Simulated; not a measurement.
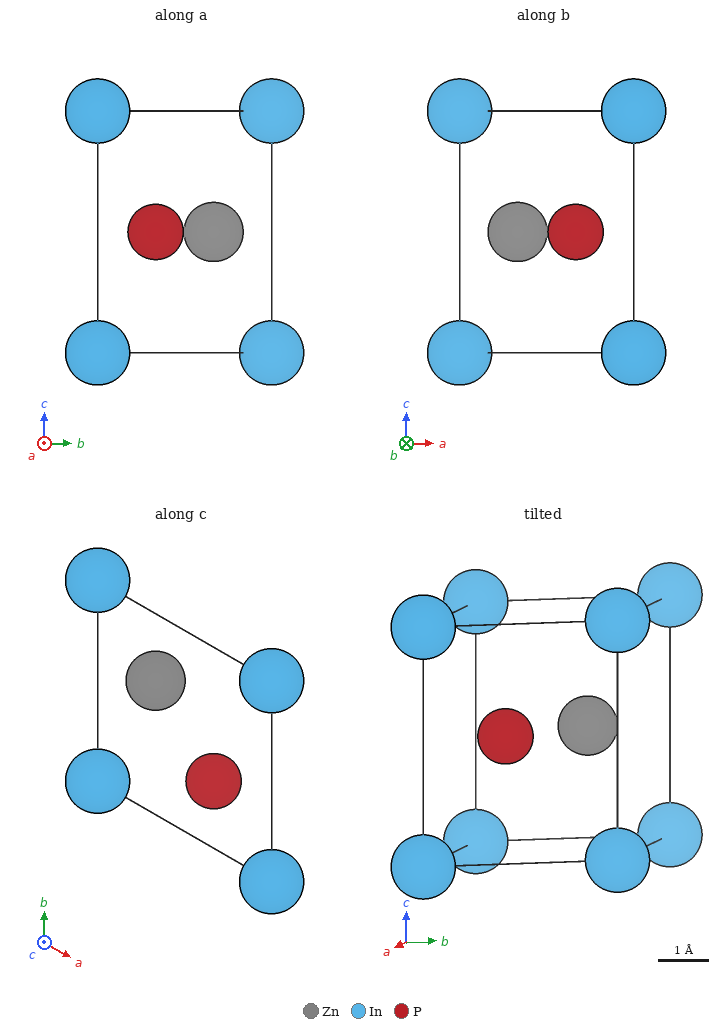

View along the a axis, along the b axis, along the c axis and slightly off an axis, drawn as a spheres-only model. One conventional unit cell is outlined, and atoms on its boundary appear in each equivalent place.

Lattice parameters: a = 4.038 Å, b = 4.038 Å, c = 4.860 Å, α = 90.00°, β = 90.00°, γ = 120.00°. Put a along x and b in the xy plane.

### Set out the cell and atoms as a POSCAR file.

```
Zn In P
1.0
     4.038    0.000    0.000
    -2.019    3.497    0.000
     0.000    0.000    4.860
Zn In P
1 1 1
Direct
  0.3333 0.6667 0.5000
  0.0000 0.0000 0.0000
  0.6667 0.3333 0.5000
```

The cell started as a structure type filled with these elements by a generator (whether the compound takes this form wasn't checked). It is drawn as it came out of a relaxation with DFT PBE, scalar-relativistic, plane waves, PAW.

Timing: the PBE cell relaxation behind this (3 atoms in its input) took 47 s on one thread of Arm Neoverse V2, with a peak memory of 0.47 GiB. The host was shared, so the time is rough. The program was a development build.
